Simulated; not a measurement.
## Ag_Si (0) in a 54-atom cell of SiC (F-43m)

How does the lattice of SiC (F-43m) respond to Ag_Si at charge 0, and which states lie at the filling edge? The model is a cell of 54 host atoms with 1 Si taken out and 1 Ag put in.

Program: an electronic-structure code. Level of theory: plane-wave PAW DFT, r2SCAN; relaxation and single points of a defect supercell. Results are calculated unless marked as measured.

## (1) The structure

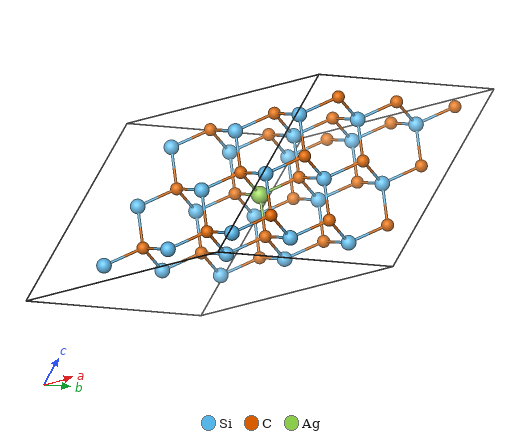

The cell as given, from a free direction (silicon blue, carbon orange, silver green).

The cell holds 54 atoms: 26 Si, 27 C and 1 Ag. Cell: a = 9.242 Å, b = 9.242 Å, c = 9.242 Å, α = 60.0°, β = 60.0°, γ = 60.0°. It derives from SiC (space group F-43m). Nearest the centre at fractional (0.333, 0.667, 0.667): Ag35 at 0.00 Å, C30 at 1.89 Å, C34 at 1.89 Å, C36 at 1.89 Å, C18 at 1.89 Å, Si25 at 3.08 Å, Si23 at 3.08 Å, Si13 at 3.08 Å.

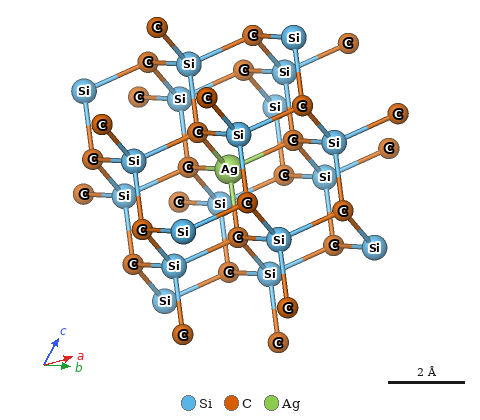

The atoms within 5 Å of the centre.

Known beforehand: the electronic dielectric constant, 7.06, and the static one, 10.43, computed on the host (DFPT, PBEsol, on the r2SCAN cell), and a cell off the functional's own equilibrium shifts the ionic part.

The cell's shortest repeat is 9.2 Å.

The run is spin-polarised, with the moment locked to 1 μB.

## (2) Relaxing the atoms, r2SCAN

Each atom starts 0.05 Å or so off its site in a random direction: a symmetric start keeps its symmetry, and would miss off-centre moves and Jahn–Teller distortions. Forces are taken on a 2×2×2 shifted mesh. The electron count is odd, so at least one spin is unpaired; this run locks the moment at 1 μB.

Input file q0_M1.relax/input.yaml:

```yaml
crystal:
  lattice:
    - [0.0, 6.53488873, 6.53488873]
    - [6.53488873, 0.0, 6.53488873]
    - [6.53488873, 6.53488873, 0.0]
  atoms:
    - { symbol: Si, position: [0.0, 0.0, 0.0] }
    - { symbol: C, position: [0.08333333, 0.08333333, 0.08333333] }
    - { symbol: Si, position: [0.0, 0.0, 0.33333333] }
    - { symbol: C, position: [0.08333333, 0.08333333, 0.41666667] }
    - { symbol: Si, position: [0.0, 0.0, 0.66666667] }
    - { symbol: C, position: [0.08333333, 0.08333333, 0.75] }
    - { symbol: Si, position: [0.0, 0.33333333, 0.0] }
    - { symbol: C, position: [0.08333333, 0.41666667, 0.08333333] }
    - { symbol: Si, position: [0.0, 0.33333333, 0.33333333] }
    - { symbol: C, position: [0.08333333, 0.41666667, 0.41666667] }
    - { symbol: Si, position: [0.0, 0.33333333, 0.66666667] }
    - { symbol: C, position: [0.08333333, 0.41666667, 0.75] }
    - { symbol: Si, position: [0.0, 0.66666667, 0.0] }
    - { symbol: C, position: [0.08333333, 0.75, 0.08333333] }
    - { symbol: Si, position: [0.0, 0.66666667, 0.33333333] }
    - { symbol: C, position: [0.08333333, 0.75, 0.41666667] }
    - { symbol: Si, position: [0.0, 0.66666667, 0.66666667] }
    - { symbol: C, position: [0.08333333, 0.75, 0.75] }
    - { symbol: Si, position: [0.33333333, 0.0, 0.0] }
    - { symbol: C, position: [0.41666667, 0.08333333, 0.08333333] }
    - { symbol: Si, position: [0.33333333, 0.0, 0.33333333] }
    - { symbol: C, position: [0.41666667, 0.08333333, 0.41666667] }
    - { symbol: Si, position: [0.33333333, 0.0, 0.66666667] }
    - { symbol: C, position: [0.41666667, 0.08333333, 0.75] }
    - { symbol: Si, position: [0.33333333, 0.33333333, 0.0] }
    - { symbol: C, position: [0.41666667, 0.41666667, 0.08333333] }
    - { symbol: Si, position: [0.33333333, 0.33333333, 0.33333333] }
    - { symbol: C, position: [0.41666667, 0.41666667, 0.41666667] }
    - { symbol: Si, position: [0.33333333, 0.33333333, 0.66666667] }
    - { symbol: C, position: [0.41666667, 0.41666667, 0.75] }
    - { symbol: Si, position: [0.33333333, 0.66666667, 0.0] }
    - { symbol: C, position: [0.41666667, 0.75, 0.08333333] }
    - { symbol: Si, position: [0.33333333, 0.66666667, 0.33333333] }
    - { symbol: C, position: [0.41666667, 0.75, 0.41666667] }
    - { symbol: Ag, position: [0.33333333, 0.66666667, 0.66666667] }
    - { symbol: C, position: [0.41666667, 0.75, 0.75] }
    - { symbol: Si, position: [0.66666667, 0.0, 0.0] }
    - { symbol: C, position: [0.75, 0.08333333, 0.08333333] }
    - { symbol: Si, position: [0.66666667, 0.0, 0.33333333] }
    - { symbol: C, position: [0.75, 0.08333333, 0.41666667] }
    - { symbol: Si, position: [0.66666667, 0.0, 0.66666667] }
    - { symbol: C, position: [0.75, 0.08333333, 0.75] }
    - { symbol: Si, position: [0.66666667, 0.33333333, 0.0] }
    - { symbol: C, position: [0.75, 0.41666667, 0.08333333] }
    - { symbol: Si, position: [0.66666667, 0.33333333, 0.33333333] }
    - { symbol: C, position: [0.75, 0.41666667, 0.41666667] }
    - { symbol: Si, position: [0.66666667, 0.33333333, 0.66666667] }
    - { symbol: C, position: [0.75, 0.41666667, 0.75] }
    - { symbol: Si, position: [0.66666667, 0.66666667, 0.0] }
    - { symbol: C, position: [0.75, 0.75, 0.08333333] }
    - { symbol: Si, position: [0.66666667, 0.66666667, 0.33333333] }
    - { symbol: C, position: [0.75, 0.75, 0.41666667] }
    - { symbol: Si, position: [0.66666667, 0.66666667, 0.66666667] }
    - { symbol: C, position: [0.75, 0.75, 0.75] }
  host:
    repeats: [3, 3, 3]
    atoms:
      - { symbol: Si, position: [0.0, 0.0, 0.0] }
      - { symbol: C, position: [0.25, 0.25, 0.25] }
basis:
  ecutwfc: 500
  xc_grid: 2
hamiltonian:
  xc: r2scan
  pseudopotentials: { kind: paw, paw: { folder: soft_1 } }
kpoints:
  mp_grid: { grid: [2, 2, 2], shift: [0.5, 0.5, 0.5] }
magnetization:
  spin_polarized: true
  initial_magnetization: 1
  spin_locking: { lock_magnetization: hard }
scf:
  occupations: { method: fixed }
  max_iter: 60
output:
  forces: true
  charged_corrections:
    epsilon: 7.06
    static_epsilon: 10.43
    defect_position: [0.333333, 0.666667, 0.666667]
relax:
  f_tol: 0.02
  max_steps: 80
  random_displacement: { amplitude: 0.05, seed: 1653 }
checkpoint:
  write: "../q0_M1.relax.run"
  compress: false
  write_wavefunctions: true
  write_every: 100000
```

Run with:

```
$ dft run input.yaml --threads 4 --pin off --max-ram 7536MiB --backend cpu --events-out ev --progress --plain --runs-dir out
```

Numbers of over 12 decimals in the logs are rounded to 6 here.

The program printed:

```text
[... repeated set-up lines and file paths are left out, and long positions are rounded to six places ...]
Warning: This run holds its total moment fixed (magnetization.spin_locking.lock_magnetization: hard) and mixes its density by anderson or broyden (scf.mixing.algorithm, typed or taken by auto). [...]
Engine: dft, aarch64-unknown-linux-gnu
Pseudopotentials: kind: paw
Pseudopotential: Si, paw, valence charge 4, recommended cutoff 500 eV (meta_gga), soft_1/Si.paw
Pseudopotential: C, paw, valence charge 4, recommended cutoff 500 eV (meta_gga), soft_1/C.paw
Pseudopotential: Ag, paw, valence charge 19, recommended cutoff 500 eV (meta_gga), soft_1/Ag.paw
Functional definition: r2SCAN
  parameter k0 = 0.174
  parameter k1 = 0.065
  parameter a1 = 4.9479
  exchange = r2scan_x(k0 = k0, k1 = k1, a1 = a1)
  correlation = r2scan_c
Crystal: 54 atoms, lattice volume = 558.142 Å³
Basis set: ecut = 500 eV, 14163 PW (Γ), exchange–correlation on 144×144×144 points (8 copies of the dense FFT grid, shifted against one another)
Bands: 170, of which v1, the nominal top of the filled ones, is band 116 counted from 1 (115 counted from 0)
Symmetry: 1 space group operations
k-points: 4 of 8 (time reversal used)
Non-local potential: Si, projectors of the file, l = 0: 2, l = 1: 2, l = 2: 1
Non-local potential: C, projectors of the file, l = 0: 2, l = 1: 2, l = 2: 1
Non-local potential: Ag, projectors of the file, l = 0: 3, l = 1: 2, l = 2: 2, l = 3: 1
PAW form: soft (Blöchl's): semilocal exchange-correlation on the pseudo side does not see the compensation charge
PAW frozen core: Si, regenerated for the run's functional (the file was generated under x = pbe(κ = 0.804, μ = 0.219515), c = pbe(β = 0.066725))
PAW frozen core: C, regenerated for the run's functional (the file was generated under x = pbe(κ = 0.804, μ = 0.219515), c = pbe(β = 0.066725))
PAW frozen core: Ag, regenerated for the run's functional (the file was generated under x = pbe(κ = 0.804, μ = 0.219515), c = pbe(β = 0.066725))
PAW one-centre angular grid: Si, 302 points (default); XC on 160 Gauss nodes
PAW one-centre angular grid: C, 302 points (default); XC on 219 of its mesh's 2255 points in the sphere
PAW one-centre angular grid: Ag, 590 points (default); XC on 160 Gauss nodes
Initial density: superposition of atomic densities (chi_scale 0.1, normalization cell)
Starting moments: Σ|m| = 1 μB on 54 of 54 sites
Initial wavefunctions: pseudopotential atomic-orbital guess
Functional: x = r2scan, c = r2scan; τ floored in thin density (d = 2e-4 eV/Å³)
SCF iter   1: F=—  HF=-31060.596716 eV  |F-HF|=—  |Δ(HF+E_count)|=         —  Δρ=7.94e-2 (↑7.61e-2 ↓7.94e-2)  dr2=1.73e2  dr2_τ=3.98e0  dr2_m=1.23e-1  M=1.000 μB ∫|m|=1.002 μB  β_m=1.20  ethr=3.10e-3  ⟨swp⟩=5.0  Hψ=4702  notcnv=0  defer=412
preconditioner: auto → Resta (q_TF=auto, 2.355 Å⁻¹)  ε∞=4.1  [insulator: Δε(μ)=0.016 eV  Ē_g=13.437 eV  n_scr=136 (ndim 8)  ℏωp=23.5 eV  f_vac=0.000  ε∞_Penn≈4.1]
spin=Collinear: Resta preconditioning applied to the charge; magnetization (m = ρ↑ − ρ↓) channel mixes plain (no charge-response kernel on spin).
SCF iter   2: F=—  HF=-31028.353737 eV  |F-HF|=—  |Δ(HF+E_count)|=    3.22e1  Δρ=4.23e-2 (↑4.23e-2 ↓4.18e-2)  dr2=4.66e1  dr2_τ=2.73e-1  dr2_m=4.76e-2  M=1.000 μB ∫|m|=1.058 μB  β_m=1.20  ethr=3.10e-3  ⟨swp⟩=3.0  Hψ=2411  notcnv=0  defer=418  κ⁻¹=1.0e0(r=1)
SCF iter   3: F=—  HF=-31019.938815 eV  |F-HF|=—  |Δ(HF+E_count)|=    8.41e0  Δρ=2.04e-2 (↑2.04e-2 ↓2.03e-2)  dr2=8.67e0  dr2_τ=3.23e-2  dr2_m=8.81e-3  M=1.000 μB ∫|m|=1.139 μB  β_m=1.20  ethr=3.10e-3  ⟨swp⟩=2.6  Hψ=2307  notcnv=0  defer=419  κ⁻¹=1.2e-1(r=2)
SCF iter   4: F=—  HF=-31019.824484 eV  |F-HF|=—  |Δ(HF+E_count)|=   1.14e-1  Δρ=1.05e-2 (↑1.05e-2 ↓1.05e-2)  dr2=1.41e0  dr2_τ=8.17e-3  dr2_m=1.68e-3  M=1.000 μB ∫|m|=1.155 μB  β_m=1.20  ethr=3.10e-3  ⟨swp⟩=2.0  Hψ=1824  notcnv=0  defer=418  κ⁻¹=4.1e-3(r=3)
SCF iter   5: F=—  HF=-31020.061294 eV  |F-HF|=—  |Δ(HF+E_count)|=   2.37e-1  Δρ=4.18e-3 (↑4.10e-3 ↓4.18e-3)  dr2=2.27e-1  dr2_τ=1.49e-3  dr2_m=1.82e-3  M=1.000 μB ∫|m|=1.120 μB  β_m=1.20  ethr=6.12e-4  ⟨swp⟩=2.0  Hψ=995  notcnv=0  defer=420  κ⁻¹=1.4e-3(r=4)
SCF iter   6: F=—  HF=-31020.097354 eV  |F-HF|=—  |Δ(HF+E_count)|=   3.61e-2  Δρ=9.46e-4 (↑9.46e-4 ↓8.44e-4)  dr2=9.99e-3  dr2_τ=1.29e-4  dr2_m=4.50e-4  M=1.000 μB ∫|m|=1.120 μB  β_m=1.20  ethr=9.83e-5  ⟨swp⟩=2.8  Hψ=1842  notcnv=0  defer=420  κ⁻¹=2.0e-4(r=5)
SCF iter   7: F=—  HF=-31020.099528 eV  |F-HF|=—  |Δ(HF+E_count)|=   2.17e-3  Δρ=5.94e-4 (↑5.87e-4 ↓5.94e-4)  dr2=4.52e-3  dr2_τ=3.56e-5  dr2_m=1.96e-5  M=1.000 μB ∫|m|=1.128 μB  β_m=1.20  ethr=4.33e-6  ⟨swp⟩=2.1  Hψ=1863  notcnv=0  defer=420  κ⁻¹=1.8e-5(r=6)
SCF iter   8: F=—  HF=-31020.100672 eV  |F-HF|=—  |Δ(HF+E_count)|=   1.14e-3  Δρ=2.53e-4 (↑2.53e-4 ↓2.53e-4)  dr2=7.45e-4  dr2_τ=9.36e-6  dr2_m=1.06e-5  M=1.000 μB ∫|m|=1.135 μB  β_m=1.20  ethr=1.95e-6  ⟨swp⟩=2.0  Hψ=1835  notcnv=0  defer=420  κ⁻¹=4.5e-6(r=7)
SCF iter   9: F=—  HF=-31020.101081 eV  |F-HF|=—  |Δ(HF+E_count)|=   4.09e-4  Δρ=7.70e-5 (↑7.67e-5 ↓7.70e-5)  dr2=9.82e-5  dr2_τ=7.92e-7  dr2_m=2.50e-6  M=1.000 μB ∫|m|=1.136 μB  β_m=1.20  ethr=3.22e-7  ⟨swp⟩=2.0  Hψ=1899  notcnv=0  defer=420  κ⁻¹=6.8e-7(r=8)
SCF iter  10: F=—  HF=-31020.101124 eV  |F-HF|=—  |Δ(HF+E_count)|=   4.31e-5  Δρ=2.95e-5 (↑2.94e-5 ↓2.95e-5)  dr2=1.44e-5  dr2_τ=1.27e-7  dr2_m=3.99e-7  M=1.000 μB ∫|m|=1.137 μB  β_m=1.20  ethr=4.25e-8  ⟨swp⟩=2.0  Hψ=1833  notcnv=0  defer=420  κ⁻¹=4.5e-7(r=8)
SCF iter  11: F=—  HF=-31020.101127 eV  |F-HF|=—  |Δ(HF+E_count)|=   2.42e-6  Δρ=1.72e-5 (↑1.59e-5 ↓1.72e-5)  dr2=3.36e-6  dr2_τ=5.29e-8  dr2_m=3.46e-7  M=1.000 μB ∫|m|=1.138 μB  β_m=1.20  ethr=4.33e-9  ⟨swp⟩=4.0  Hψ=3806  notcnv=0  κ⁻¹=3.1e-7(r=8)
SCF iter  12: F=—  HF=-31020.101130 eV  |F-HF|=—  |Δ(HF+E_count)|=   3.80e-6  Δρ=9.91e-6 (↑9.91e-6 ↓9.45e-6)  dr2=9.34e-7  dr2_τ=2.11e-8  dr2_m=2.14e-7  M=1.000 μB ∫|m|=1.140 μB  β_m=1.20  ethr=1.45e-9  ⟨swp⟩=4.0  Hψ=3507  notcnv=0  κ⁻¹=4.4e-7(r=8)
SCF iter  13: F=—  HF=-31020.101134 eV  |F-HF|=—  |Δ(HF+E_count)|=   3.33e-6  Δρ=6.74e-6 (↑6.60e-6 ↓6.74e-6)  dr2=2.72e-7  dr2_τ=1.18e-8  dr2_m=1.49e-7  M=1.000 μB ∫|m|=1.141 μB  β_m=1.20  ethr=4.04e-10  ⟨swp⟩=4.0  Hψ=3410  notcnv=0  κ⁻¹=4.9e-7(r=8)
SCF iter  14: F=—  HF=-31020.101136 eV  |F-HF|=—  |Δ(HF+E_count)|=   2.05e-6  Δρ=5.32e-6 (↑5.16e-6 ↓5.32e-6)  dr2=1.37e-7  dr2_τ=7.91e-9  dr2_m=1.01e-7  M=1.000 μB ∫|m|=1.142 μB  β_m=1.20  ethr=1.18e-10  ⟨swp⟩=3.9  Hψ=3242  notcnv=0  κ⁻¹=6.6e-6(r=8)
[...]
relax step   3: F+E_penalty+E_count = -31024.00354623 eV  Δ(F+E_penalty+E_count) = -8.590e-1 eV  max|allowed force component| = 2.482e-1 eV/Å  Δτ_max = 0.1138 Å  (8 SCF iters, dr2 threshold 1.00e-4 eV, accepted)
relax step   4: F+E_penalty+E_count = -31024.01749568 eV  Δ(F+E_penalty+E_count) = -1.395e-2 eV  max|allowed force component| = 1.087e-1 eV/Å  Δτ_max = 0.0340 Å  (9 SCF iters, dr2 threshold 3.85e-6 eV, accepted)
relax step   5: F+E_penalty+E_count = -31024.02136474 eV  Δ(F+E_penalty+E_count) = -3.869e-3 eV  max|allowed force component| = 1.173e-2 eV/Å  Δτ_max = 0.0107 Å  (9 SCF iters, dr2 threshold 7.38e-7 eV, accepted)
relax step   6: F+E_penalty+E_count = -31024.02136475 eV  Δ(F+E_penalty+E_count) = -6.385e-9 eV  max|allowed force component| = 1.172e-2 eV/Å  Δτ_max = 0.0000 Å  (2 SCF iters, accepted)
relax step   7: F+E_penalty+E_count = -31024.02141807 eV  Δ(F+E_penalty+E_count) = -5.332e-5 eV  max|allowed force component| = 4.354e-3 eV/Å  Δτ_max = 0.0010 Å  (7 SCF iters, accepted)
SCF iter   1: F=—  HF=-31024.021418 eV  |F-HF|=—  |Δ(HF+E_count)|=         —  Δρ=1.81e-5 (↑1.81e-5 ↓1.76e-5)  dr2=7.44e-6  dr2_τ=3.96e-6  dr2_m=9.68e-8  M=1.000 μB ∫|m|=1.388 μB  β_m=1.20  ethr=3.74e-8  ⟨swp⟩=4.0  Hψ=2483  notcnv=0  defer=382
SCF iter   2: F=—  HF=-31024.021425 eV  |F-HF|=—  |Δ(HF+E_count)|=   7.12e-6  Δρ=1.34e-5 (↑1.34e-5 ↓1.25e-5)  dr2=3.92e-6  dr2_τ=7.59e-9  dr2_m=1.44e-8  M=1.000 μB ∫|m|=1.388 μB  β_m=1.20  ethr=3.22e-9  ⟨swp⟩=2.0  Hψ=2348  notcnv=0  defer=382  κ⁻¹=1.0e0(r=1)
SCF iter   3: F=—  HF=-31024.021424 eV  |F-HF|=—  |Δ(HF+E_count)|=   7.12e-7  Δρ=6.90e-6 (↑6.82e-6 ↓6.90e-6)  dr2=9.60e-7  dr2_τ=6.41e-9  dr2_m=2.12e-9  M=1.000 μB ∫|m|=1.388 μB  β_m=1.20  ethr=1.70e-9  ⟨swp⟩=2.5  Hψ=1625  notcnv=0  defer=382  κ⁻¹=2.1e-1(r=2)
SCF iter   4: F=—  HF=-31024.021424 eV  |F-HF|=—  |Δ(HF+E_count)|=   1.21e-7  Δρ=2.68e-6 (↑2.52e-6 ↓2.68e-6)  dr2=1.21e-7  dr2_τ=7.34e-10  dr2_m=1.32e-9  M=1.000 μB ∫|m|=1.388 μB  β_m=1.20  ethr=4.16e-10  ⟨swp⟩=2.0  Hψ=1694  notcnv=0  defer=382  κ⁻¹=9.9e-3(r=3)
SCF iter   5: F=-31024.021424 eV  HF=-31024.021424 eV  |F-HF|=3.78e-9  |Δ(HF+E_count)|=   1.48e-8  Δρ=1.17e-6 (↑1.17e-6 ↓1.13e-6)  dr2=1.86e-8  dr2_τ=1.29e-10  dr2_m=3.54e-10  M=1.000 μB ∫|m|=1.388 μB  ethr=4.33e-11  ⟨swp⟩=4.0  Hψ=3741  notcnv=0
SCF 8 converged in 5 iterations: F = -31024.021424 eV  dr2 = 1.86e-8
relax step   8: F+E_penalty+E_count = -31024.02142381 eV  Δ(F+E_penalty+E_count) = -5.741e-6 eV  max|allowed force component| = 1.727e-3 eV/Å  Δτ_max = 0.0004 Å  (5 SCF iters, accepted)
NSCF: frozen V_eff on 4 k-points
the band table was solved once a step of the walk had ended and its energy, with any forces and stress, was formed, with the checks that follow a solve (7848 applications of the Hamiltonian). They found nothing against the state; [...]
iter 1 solved again at ethr=8.04e-12 eV; its pass at ethr=3.10e-3 eV (dr2=1.86e-8 eV) is discarded
SCF iter   1: F=—  HF=-31024.021424 eV  |F-HF|=—  |Δ(HF+E_count)|=         —  Δρ=1.17e-6 (↑1.17e-6 ↓1.13e-6)  dr2=1.86e-8  dr2_τ=1.29e-10  dr2_m=3.55e-10  M=1.000 μB ∫|m|=1.388 μB  β_m=1.20  ethr=8.04e-12  ⟨swp⟩=1.0  Hψ=3792  notcnv=0
SCF iter   2: F=-31024.021424 eV  HF=-31024.021424 eV  |F-HF|=2.59e-9  |Δ(HF+E_count)|=   3.44e-9  Δρ=8.64e-7 (↑8.46e-7 ↓8.64e-7)  dr2=1.05e-8  dr2_τ=6.37e-11  dr2_m=7.50e-11  M=1.000 μB ∫|m|=1.388 μB  ethr=8.04e-12  ⟨swp⟩=3.0  Hψ=2355  notcnv=0
SCF 9 converged in 2 iterations: F = -31024.021424 eV  dr2 = 1.05e-8
NSCF: frozen V_eff on 4 k-points
the band table was solved once a step of the walk had ended and its energy, with any forces and stress, was formed, with the checks that follow a solve (4983 applications of the Hamiltonian). They found nothing against the state; [...]
SCF converged after 2 iterations
Stability not checked: this state was not tested for a lower state beside it, because the mixer in use, unlike msr1, does not test its closes by its own steps (another_mixer; see scf.mixing.algorithm and scf.lower_state_search)
Magnetization: 1.0000 μB (116.0000 up, 115.0000 down)
Absolute magnetization: 1.4087 μB (∫|ρ↑−ρ↓|, with the PAW one-centre terms)
Spin contamination: 0.1623 ħ² per cell (⟨S²⟩ above its minimum at these occupations)
Per-site moments (μB) at R_I (Å): [(-3.100467562010989e-5, 0.777983), (-0.00074064, 0.778192), (3.4886660320901063e-6, 0.777668), [... 51 left out ...]
Free energy (F): -31024.021424 eV
Harris-Foulkes:  -31024.021424 eV  (|F-HF|=2.59e-9)
Internal energy: -31024.021424 eV  (E = F + TS)
E sigma→0 (E₀):  -31024.021424 eV
Fermi energy:    10.644902 (↑ 10.612764, ↓ 10.677040) eV
--- Per-component energies (eV) ---
  E_band       = 333.747688
  E_kinetic    = 4041.659747
  E_local      = -6475.682917  (includes V_loc(G=0)·N_el)
  E_nonlocal   = 1203.603468
  E_hartree    = 2762.489914
  E_xc         = -2838.479255
  E_vxc        = -3354.258655  (∫ρ·V_xc dr)
  E_paw        = -20195.395483  (= ΣΔE_a)
  E_vpaw       = -768.892692  (= ΣTr[D̂ρ^β])
  E_aug_tail   = 0.000530  (compensation charges beyond the density's cutoff)
  E_vtau       = 162.338298  (kinetic-family band-sum trace: ∫τ·v_τ [+ j·A + Jᵃ·Aᵃ] dr)
  E_ewald      = -9519.051966
  E_core_change = -3.165461  (= ΣΔE_core)
  E_smearing   = -0.000000  (= −TS)
  E_closure    = 0.000000  (closes the sum)
  Σ components = -31024.021424   (vs F -31024.021424, Δ=0.00e0)
--- Forces (eV/Å), atoms counted from 1 ---
  atom   1  Si     0.00004649     0.00009938     0.00011873
  atom   2  C     -0.00026455     0.00012072     0.00000168
  [... 2 atoms left out ...]
  atom   5  Si     0.00013959    -0.00067722     0.00012818
  [... 7 atoms left out ...]
  atom  13  Si    -0.00071636    -0.00077926     0.00044766
  [... 4 atoms left out ...]
  atom  18  C     -0.00048775     0.00174085    -0.00130404
  [... 4 atoms left out ...]
  atom  23  Si    -0.00045126     0.00038308    -0.00018590
  [... 6 atoms left out ...]
  atom  30  C      0.00052992    -0.00112868    -0.00090420
  atom  31  Si    -0.00024412     0.00001274    -0.00017939
  [... 2 atoms left out ...]
  atom  34  C     -0.00059847     0.00134041     0.00050058
  atom  35  Ag    -0.00004597    -0.00013694     0.00039379
  atom  36  C     -0.00024356    -0.00064009     0.00051405
  [... 16 atoms left out ...]
  atom  53  Si    -0.00005442    -0.00023098    -0.00000397
  [... 1 atom left out ...]
  max |Σ_I F_I| component: 6.88e-3 eV/Å
--- Band table (eV; the first three rows and the last of 8) ---
  k-point 0 ↑: bands = ["-84.8672", "-47.4794", "-47.4468", "-47.4240", [... 162 left out ...] "18.5908", "18.6414", "18.6427", "18.6970"]
  k-point 1 ↑: bands = ["-84.8672", "-47.4794", "-47.4468", "-47.4240", [... 162 left out ...] "18.3256", "18.3585", "18.4211", "18.5601"]
  [... further k-points left out ...]
--- Relaxed structure (8 steps of the walk, 8 accepted, 0 SCFs on fresh bases) ---
  F+E_penalty+E_count = -31024.02142381 eV   max|allowed force component| = 1.727e-3 eV/Å
  atoms:
    - { symbol: Si, position: [-0.000281, 0.000115, 0.000265] }
    - { symbol: C, position: [0.082944, 0.083596, 0.083743] }
    [... 2 atoms left out ...]
    - { symbol: Si, position: [-0.001254, 0.002520, 0.666343] }
    [... 7 atoms left out ...]
    - { symbol: Si, position: [-0.001257, 0.666205, 0.002657] }
    [... 4 atoms left out ...]
    - { symbol: C, position: [0.051231, 0.760464, 0.760574] }
    [... 4 atoms left out ...]
    - { symbol: Si, position: [0.332955, 0.001732, 0.666748] }
    [... 6 atoms left out ...]
    - { symbol: C, position: [0.426192, 0.385833, 0.761431] }
    - { symbol: Si, position: [0.332954, 0.666589, 0.001895] }
    [... 2 atoms left out ...]
    - { symbol: C, position: [0.426153, 0.761287, 0.385993] }
    - { symbol: Ag, position: [0.332404, 0.666393, 0.666557] }
    - { symbol: C, position: [0.427014, 0.760139, 0.760312] }
    [... 16 atoms left out ...]
    - { symbol: Si, position: [0.667956, 0.666753, 0.666912] }
    [... 1 atom left out ...]
```

Wall time 6.6 min (4 threads of Arm Neoverse V2, shared host); peak memory 3.4 GiB.

[end of part 1 of 2]

[Logs are printed without paths, hosts, clocks, repeated set-up lines and the standing remarks that a program may print on its own settings, such as how far it seeks lower states.]

[Hosts, paths, dates, database ids (printed as entryN), source tags and the programs' standing remarks are cut or masked in the printed files.]

[A defect's name tells the site on which it was built; relaxed atoms can leave that site.]

[For some hosts the program warned that the k-mesh of the response run may be too coarse for force constants and the static dielectric constant; such warnings are not shown here.]
